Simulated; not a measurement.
Geometry relaxation, with input and output: Hf₁₁ReN₁₂ (part 1 of 4)

System: Hf₁₁ReN₁₂ (slab, 24 atoms in the cell).
Method: DFT PBE, scalar-relativistic, plane waves, PAW, spin-polarised.

The structure derives from an entry of the Crystallography Open Database. The input holds or restrains some coordinates. Forces given for the steps count only the free coordinates. It belongs to a series of runs on one base structure; here: Re in place of Hf, atoms relaxed. Figures and captions count atoms from 1; the log counts them from 0 in places.

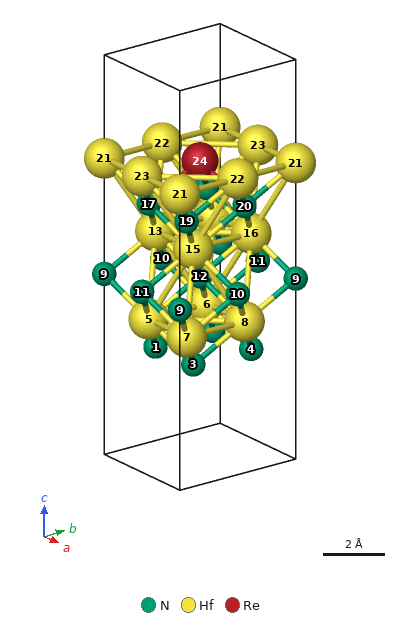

The starting structure (ball-and-stick view of the cell of the calculation, with the vacuum cut short, seen slightly off an axis; atoms are numbered from 1 in the order of the input). An atom can appear more than once, as a periodic image.

## Input
```yaml
crystal:
  lattice:
    - [6.38941688, 0.0, 0.0]
    - [-3.19470844, 5.53339732, 0.0]
    - [0.0, 0.0, 23.5211710822]
  atoms:
    - { symbol: "N", position: [0.166666665, 0.333333335, 0.3613765646] }
    - { symbol: "N", position: [0.166666665, 0.833333335, 0.3613765646] }
    - { symbol: "N", position: [0.666666665, 0.333333335, 0.3613765646] }
    - { symbol: "N", position: [0.666666665, 0.833333335, 0.3613765646] }
    - { symbol: Hf, position: [0.333333335, 0.166666665, 0.4168259408] }
    - { symbol: Hf, position: [0.333333335, 0.666666665, 0.4168259408] }
    - { symbol: Hf, position: [0.833333335, 0.166666665, 0.4168259408] }
    - { symbol: Hf, position: [0.833333335, 0.666666665, 0.4168259408] }
    - { symbol: "N", position: [0.0, 0.0, 0.4722753171] }
    - { symbol: "N", position: [0.0, 0.5, 0.4722753171] }
    - { symbol: "N", position: [0.5, 0.0, 0.4722753171] }
    - { symbol: "N", position: [0.5, 0.5, 0.4722753171] }
    - { symbol: Hf, position: [0.166666665, 0.333333335, 0.5277246829] }
    - { symbol: Hf, position: [0.166666665, 0.833333335, 0.5277246829] }
    - { symbol: Hf, position: [0.666666665, 0.333333335, 0.5277246829] }
    - { symbol: Hf, position: [0.666666665, 0.833333335, 0.5277246829] }
    - { symbol: "N", position: [0.333333335, 0.166666665, 0.5831740592] }
    - { symbol: "N", position: [0.333333335, 0.666666665, 0.5831740592] }
    - { symbol: "N", position: [0.833333335, 0.166666665, 0.5831740592] }
    - { symbol: "N", position: [0.833333335, 0.666666665, 0.5831740592] }
    - { symbol: Hf, position: [0.0, 0.0, 0.6386234354] }
    - { symbol: Hf, position: [0.0, 0.5, 0.6386234354] }
    - { symbol: Hf, position: [0.5, 0.0, 0.6386234354] }
    - { symbol: Re, position: [0.5, 0.5, 0.6386234354], spin: 1.0 }
basis:
  ecutwfc: 420.0
  fft_grid_basis: typed
kpoints:
  mp_grid: { grid: [6, 6, 1] }
hamiltonian:
  xc: pbe
  pseudopotentials: { kind: paw }
scf:
  occupations: { method: gaussian, width: 0.05 }
output:
  forces: true
  eigenvalues: true
  populations: true
efield:
  axis: 3
  dipole_correction: true
  ramp_width: 0.04
magnetization:
  spin_polarized: true
relax:
  adjacent_minimum: "off"
  f_tol: 0.04
  max_steps: 40
  constraints: [{ sites: [0, 1, 2, 3, 4, 5, 6, 7, 8, 9, 10, 11] }]
```

Machine: 4 threads of Arm Neoverse N1, 98 GiB of memory available, shared host.

Launched with:
```bash
dft run input.yaml --threads 4 --pin off --max-ram 8847MiB --backend cpu --events-out ev --progress --plain --runs-dir out
```

## Output
```
Engine: dft, aarch64-unknown-linux-gnu
Pseudopotentials: kind: paw
Pseudopotential: N, paw, valence charge 5, recommended cutoff 420 eV (normal), N.paw
Pseudopotential: Hf, paw, valence charge 26, recommended cutoff 420 eV (normal), Hf.paw
Pseudopotential: Re, paw, valence charge 15, recommended cutoff 420 eV (normal), Re.paw
Functional definition: PBE
  parameter kappa = 0.804
  parameter beta = 0.06672455060314922
  exchange = pbe_x(kappa = kappa, mu = beta*pi^2/3)
  correlation = pbe_c(beta = beta)
Crystal: 24 atoms, lattice volume = 831.595 Å³
Basis set: ecut = 420 eV, 16363 PW (Γ), exchange–correlation on 90×90×320 points (8 copies of the dense FFT grid, shifted against one another)
Bands: 218, of which v1, the nominal top of the filled ones, is band 181 counted from 1 (180 counted from 0)
Symmetry: 6 space group operations
k-points: 7 of 36 (time reversal used)
Non-local potential: N, projectors of the file, l = 0: 2, l = 1: 2, l = 2: 1
Non-local potential: Hf, projectors of the file, l = 0: 3, l = 1: 2, l = 2: 2, l = 3: 3
Non-local potential: Re, projectors of the file, l = 0: 3, l = 1: 2, l = 2: 2, l = 3: 1
PAW form: soft (Blöchl's): semilocal exchange-correlation on the pseudo side does not see the compensation charge
PAW one-centre angular grid: N, 110 points (default); XC on 64 Gauss nodes
PAW one-centre angular grid: Hf, 590 points (default); XC on 64 Gauss nodes
PAW one-centre angular grid: Re, 590 points (default); XC on 64 Gauss nodes
Initial density: superposition of atomic densities (neutral atoms: chi_scale 0, normalization atom)
Starting moments: Σ|m| = 1 μB on 1 of 24 sites
Initial wavefunctions: pseudopotential atomic-orbital guess
Functional: x = pbe(κ = 0.804, μ = 0.2195149727645171), c = pbe(β = 0.06672455060314922)
SCF iter   1: F=—  HF=-188460.018230 eV  |F-HF|=—  |Δ(HF+E_count)|=         —  Δρ=4.92e-2 (↑4.92e-2 ↓4.92e-2)  dr2=2.65e2  dr2_m=1.96e-2  M=0.926 μB ∫|m|=1.243 μB  β_m=1.00  ethr=3.10e-3  p=0.000 e·Å  D=5.54e-9 V/Å  ΔV_dip=-0.00 eV  dr2_dipole=8.94e1  V_vac-E_F(+/−)=7.07/7.07 eV  ⟨swp⟩=6.4  Hψ=11124  notcnv=0  defer=186
Mixer restart at iter 1: flushing history
efield: sawtooth ramp at fractional position 0.9800 (placed from the atoms, in the widest stretch of the axis that holds none; the zero of the levels goes with the place), width 0.0400; the density the first Hamiltonian is built on has a dipole p = 0.000 e·Å; the dipole correction subtracts the counter field D = 5.54e-9 V/Å, which shifts the + side's vacuum level by -0.00 eV against the − side's; the planar-averaged density in the ramp window peaks in size at 5.0e-8 e/Å³
preconditioner: auto → LDOS  [metal: Δε(μ)=0.031 eV  Ē_g=16.630 eV  σ=0.050 eV  W_gap=0.34  n_scr=190 (ndim 8)  ℏωp=23.4 eV  f_vac=0.587  D(μ)=13.40/eV (n_scr^D=66)]
spin=Collinear: LDOS preconditioning applied to the charge; magnetization (m = ρ↑ − ρ↓) channel mixes plain (no charge-response kernel on spin).
SCF iter   2: F=—  HF=-188437.685974 eV  |F-HF|=—  |Δ(HF+E_count)|=    2.23e1  Δρ=2.49e-2 (↑2.48e-2 ↓2.49e-2)  dr2=8.92e1  dr2_m=4.35e-3  M=1.164 μB ∫|m|=1.460 μB  β_m=0.45  ethr=3.10e-3  p=0.285 e·Å  D=6.21e-2 V/Å  ΔV_dip=-1.46 eV  dr2_dipole=3.37e1  V_vac-E_F(+/−)=6.37/7.83 eV  ⟨swp⟩=2.8  Hψ=5519  notcnv=0  defer=412
density mixer auto → msr1: a metal under ldos (density of states about μ 0.70 of a free-electron gas's, 190 screened modes)
SCF iter   3: F=—  HF=-188430.925855 eV  |F-HF|=—  |Δ(HF+E_count)|=    6.76e0  Δρ=1.63e-2 (↑1.60e-2 ↓1.63e-2)  dr2=8.45e1  dr2_m=5.53e-2  M=0.651 μB ∫|m|=1.339 μB  β_m=0.48  ethr=3.10e-3  p=0.774 e·Å  D=1.68e-1 V/Å  ΔV_dip=-3.96 eV  dr2_dipole=3.34e1  V_vac-E_F(+/−)=4.68/8.64 eV  ⟨swp⟩=3.4  Hψ=5564  notcnv=0  defer=422
SCF iter   4: F=—  HF=-188429.701680 eV  |F-HF|=—  |Δ(HF+E_count)|=    1.22e0  Δρ=6.84e-3 (↑6.84e-3 ↓6.26e-3)  dr2=5.60e0  dr2_m=2.34e-2  M=0.506 μB ∫|m|=1.368 μB  β_m=0.56  ethr=3.10e-3  p=0.706 e·Å  D=1.54e-1 V/Å  ΔV_dip=-3.61 eV  dr2_dipole=1.69e0  V_vac-E_F(+/−)=4.94/8.55 eV  ⟨swp⟩=2.2  Hψ=3594  notcnv=0  defer=418
SCF iter   5: F=—  HF=-188429.659255 eV  |F-HF|=—  |Δ(HF+E_count)|=   4.24e-2  Δρ=2.25e-3 (↑2.24e-3 ↓2.25e-3)  dr2=2.24e-1  dr2_m=8.27e-3  M=0.282 μB ∫|m|=1.352 μB  β_m=0.62  ethr=1.55e-3  p=0.674 e·Å  D=1.47e-1 V/Å  ΔV_dip=-3.45 eV  dr2_dipole=4.43e-2  V_vac-E_F(+/−)=4.94/8.39 eV  ⟨swp⟩=2.0  Hψ=3914  notcnv=0  defer=419
SCF iter   6: F=—  HF=-188429.708363 eV  |F-HF|=—  |Δ(HF+E_count)|=         —  Δρ=2.15e-3 (↑2.09e-3 ↓2.15e-3)  dr2=8.52e-2  dr2_m=2.57e-2  M=-0.042 μB ∫|m|=1.047 μB  β_m=0.62  ethr=6.21e-5  p=0.687 e·Å  D=1.49e-1 V/Å  ΔV_dip=-3.51 eV  dr2_dipole=1.73e-2  V_vac-E_F(+/−)=4.80/8.31 eV  ⟨swp⟩=2.2  Hψ=5278  notcnv=0  defer=425
SCF iter   7: F=—  HF=-188429.714346 eV  |F-HF|=—  |Δ(HF+E_count)|=   5.98e-3  Δρ=1.37e-3 (↑1.37e-3 ↓1.22e-3)  dr2=1.09e-1  dr2_m=8.83e-3  M=-0.153 μB ∫|m|=0.995 μB  β_m=0.81  ethr=2.36e-5  p=0.690 e·Å  D=1.50e-1 V/Å  ΔV_dip=-3.53 eV  dr2_dipole=3.84e-2  V_vac-E_F(+/−)=4.75/8.28 eV  ⟨swp⟩=2.0  Hψ=5278  notcnv=0  defer=425
SCF iter   8: F=—  HF=-188429.717940 eV  |F-HF|=—  |Δ(HF+E_count)|=         —  Δρ=7.41e-4 (↑6.29e-4 ↓7.41e-4)  dr2=1.53e-2  dr2_m=1.79e-3  M=-0.252 μB ∫|m|=0.899 μB  β_m=0.81  ethr=2.36e-5  p=0.689 e·Å  D=1.50e-1 V/Å  ΔV_dip=-3.53 eV  dr2_dipole=9.03e-5  V_vac-E_F(+/−)=4.73/8.26 eV  ⟨swp⟩=2.0  Hψ=3974  notcnv=0  defer=425
SCF iter   9: F=—  HF=-188429.720215 eV  |F-HF|=—  |Δ(HF+E_count)|=   2.27e-3  Δρ=4.16e-4 (↑4.16e-4 ↓3.27e-4)  dr2=1.15e-2  dr2_m=6.02e-4  M=-0.293 μB ∫|m|=0.832 μB  β_m=0.66  ethr=4.24e-6  p=0.688 e·Å  D=1.50e-1 V/Å  ΔV_dip=-3.52 eV  dr2_dipole=2.82e-3  V_vac-E_F(+/−)=4.73/8.26 eV  ⟨swp⟩=3.0  Hψ=6163  notcnv=0  defer=425
SCF iter  10: F=—  HF=-188429.719699 eV  |F-HF|=—  |Δ(HF+E_count)|=   5.16e-4  Δρ=3.23e-4 (↑3.23e-4 ↓2.27e-4)  dr2=3.79e-3  dr2_m=4.79e-4  M=-0.301 μB ∫|m|=0.811 μB  β_m=0.78  ethr=3.19e-6  p=0.689 e·Å  D=1.50e-1 V/Å  ΔV_dip=-3.52 eV  dr2_dipole=1.44e-3  V_vac-E_F(+/−)=4.73/8.25 eV  ⟨swp⟩=2.0  Hψ=4377  notcnv=0  defer=425
SCF iter  11: F=—  HF=-188429.720440 eV  |F-HF|=—  |Δ(HF+E_count)|=   7.41e-4  Δρ=2.77e-4 (↑2.77e-4 ↓1.83e-4)  dr2=6.59e-3  dr2_m=2.52e-4  M=-0.312 μB ∫|m|=0.765 μB  β_m=0.41  ethr=1.05e-6  p=0.688 e·Å  D=1.50e-1 V/Å  ΔV_dip=-3.52 eV  dr2_dipole=2.44e-3  V_vac-E_F(+/−)=4.73/8.25 eV  ⟨swp⟩=2.0  Hψ=5413  notcnv=0  defer=425
SCF iter  12: F=—  HF=-188429.720538 eV  |F-HF|=—  |Δ(HF+E_count)|=   9.87e-5  Δρ=1.78e-4 (↑1.78e-4 ↓7.98e-5)  dr2=2.00e-3  dr2_m=1.05e-4  M=-0.324 μB ∫|m|=0.720 μB  β_m=0.60  ethr=1.05e-6  p=0.689 e·Å  D=1.50e-1 V/Å  ΔV_dip=-3.53 eV  dr2_dipole=7.35e-4  V_vac-E_F(+/−)=4.72/8.25 eV  ⟨swp⟩=2.1  Hψ=5408  notcnv=0  defer=425
SCF iter  13: F=—  HF=-188429.720615 eV  |F-HF|=—  |Δ(HF+E_count)|=   7.63e-5  Δρ=8.17e-5 (↑8.17e-5 ↓5.81e-5)  dr2=4.65e-4  dr2_m=2.04e-5  M=-0.329 μB ∫|m|=0.672 μB  β_m=0.57  ethr=5.53e-7  p=0.691 e·Å  D=1.50e-1 V/Å  ΔV_dip=-3.53 eV  dr2_dipole=1.70e-4  V_vac-E_F(+/−)=4.72/8.26 eV  ⟨swp⟩=2.9  Hψ=5492  notcnv=0  defer=425
SCF iter  14: F=—  HF=-188429.720613 eV  |F-HF|=—  |Δ(HF+E_count)|=   1.98e-6  Δρ=3.25e-5 (↑3.25e-5 ↓2.84e-5)  dr2=4.92e-5  dr2_m=3.25e-6  M=-0.327 μB ∫|m|=0.663 μB  β_m=0.57  ethr=1.29e-7  p=0.692 e·Å  D=1.51e-1 V/Å  ΔV_dip=-3.54 eV  dr2_dipole=9.62e-6  V_vac-E_F(+/−)=4.72/8.26 eV  ⟨swp⟩=3.1  Hψ=5583  notcnv=0  defer=425
SCF iter  15: F=—  HF=-188429.720620 eV  |F-HF|=—  |Δ(HF+E_count)|=   7.63e-6  Δρ=2.14e-5 (↑2.14e-5 ↓1.69e-5)  dr2=2.89e-5  dr2_m=1.93e-6  M=-0.326 μB ∫|m|=0.658 μB  β_m=0.59  ethr=1.36e-8  p=0.692 e·Å  D=1.51e-1 V/Å  ΔV_dip=-3.54 eV  dr2_dipole=9.67e-6  V_vac-E_F(+/−)=4.72/8.26 eV  ⟨swp⟩=2.6  Hψ=5156  notcnv=0  defer=425
SCF iter  16: F=—  HF=-188429.720627 eV  |F-HF|=—  |Δ(HF+E_count)|=   6.41e-6  Δρ=1.64e-5 (↑1.64e-5 ↓1.31e-5)  dr2=4.88e-6  dr2_m=1.48e-6  M=-0.324 μB ∫|m|=0.655 μB  β_m=0.70  ethr=8.00e-9  p=0.692 e·Å  D=1.51e-1 V/Å  ΔV_dip=-3.54 eV  dr2_dipole=1.22e-6  V_vac-E_F(+/−)=4.72/8.26 eV  ⟨swp⟩=2.0  Hψ=3989  notcnv=0  defer=425
SCF iter  17: F=—  HF=-188429.720631 eV  |F-HF|=—  |Δ(HF+E_count)|=   4.10e-6  Δρ=1.07e-5 (↑1.07e-5 ↓9.54e-6)  dr2=1.17e-6  dr2_m=7.18e-7  M=-0.321 μB ∫|m|=0.648 μB  β_m=0.76  ethr=1.35e-9  p=0.692 e·Å  D=1.51e-1 V/Å  ΔV_dip=-3.54 eV  dr2_dipole=2.49e-7  V_vac-E_F(+/−)=4.72/8.26 eV  ⟨swp⟩=3.0  Hψ=5725  notcnv=0  defer=425
SCF iter  18: F=—  HF=-188429.720635 eV  |F-HF|=—  |Δ(HF+E_count)|=   4.04e-6  Δρ=8.07e-6 (↑8.07e-6 ↓7.12e-6)  dr2=3.87e-6  dr2_m=3.10e-7  M=-0.318 μB ∫|m|=0.640 μB  β_m=0.72  ethr=3.24e-10  p=0.692 e·Å  D=1.51e-1 V/Å  ΔV_dip=-3.54 eV  dr2_dipole=1.58e-6  V_vac-E_F(+/−)=4.72/8.26 eV  ⟨swp⟩=15.4  Hψ=18278  notcnv=0
SCF iter  19: F=—  HF=-188429.720637 eV  |F-HF|=—  |Δ(HF+E_count)|=   2.46e-6  Δρ=5.96e-6 (↑5.87e-6 ↓5.96e-6)  dr2=5.81e-7  dr2_m=2.33e-7  M=-0.316 μB ∫|m|=0.633 μB  β_m=0.86  ethr=3.24e-10  p=0.692 e·Å  D=1.51e-1 V/Å  ΔV_dip=-3.54 eV  dr2_dipole=1.84e-7  V_vac-E_F(+/−)=4.72/8.26 eV  ⟨swp⟩=5.9  Hψ=9242  notcnv=0
SCF iter  20: F=—  HF=-188429.720639 eV  |F-HF|=—  |Δ(HF+E_count)|=   1.88e-6  Δρ=5.89e-6 (↑5.89e-6 ↓4.24e-6)  dr2=5.01e-7  dr2_m=1.68e-7  M=-0.314 μB ∫|m|=0.629 μB  β_m=0.93  ethr=1.61e-10  p=0.692 e·Å  D=1.51e-1 V/Å  ΔV_dip=-3.54 eV  dr2_dipole=1.37e-7  V_vac-E_F(+/−)=4.72/8.26 eV  ⟨swp⟩=5.1  Hψ=8539  notcnv=0
SCF iter  21: F=-188429.720641 eV  HF=-188429.720642 eV  |F-HF|=2.42e-7  |Δ(HF+E_count)|=   2.63e-6  Δρ=3.89e-6 (↑3.89e-6 ↓3.88e-6)  dr2=4.15e-7  dr2_m=7.53e-8  M=-0.311 μB ∫|m|=0.620 μB  ethr=1.39e-10  p=0.692 e·Å  D=1.51e-1 V/Å  ΔV_dip=-3.54 eV  dr2_dipole=9.11e-8  V_vac-E_F(+/−)=4.72/8.26 eV  ⟨swp⟩=6.1  Hψ=10084  notcnv=0
SCF 1 converged in 21 iterations: F = -188429.720641 eV  dr2 = 4.15e-7
  greatest PAW one-centre occupation: 0.999 electrons in one spin orbital (limit 2), on the Re atom at site 23 (counted from 0), in its partial waves of l = 0
relax step   1: F+E_penalty+E_count = -188429.72064149 eV  Δ(F+E_penalty+E_count) = +0.000e0 eV  max|allowed force component| = 2.788e0 eV/Å  Δτ_max = 0.0000 Å  (21 SCF iters, dr2 threshold 4.00e-5 eV, accepted)
Initial density: handed on by an earlier stage of this run
Starting moments: Σ|m| = 1 μB on 1 of 24 sites; this step starts from the density that it was given
Initial wavefunctions: those handed on with the density
iter 1 solved again at ethr=1.47e-4 eV; its pass at ethr=3.10e-3 eV (dr2=5.32e-1 eV) is discarded
```

Timing: the PBE relaxation behind this (24 atoms in its input) took 57 min of wall time on 4 threads of Arm Neoverse N1. The machine was shared, and the program was a development build.
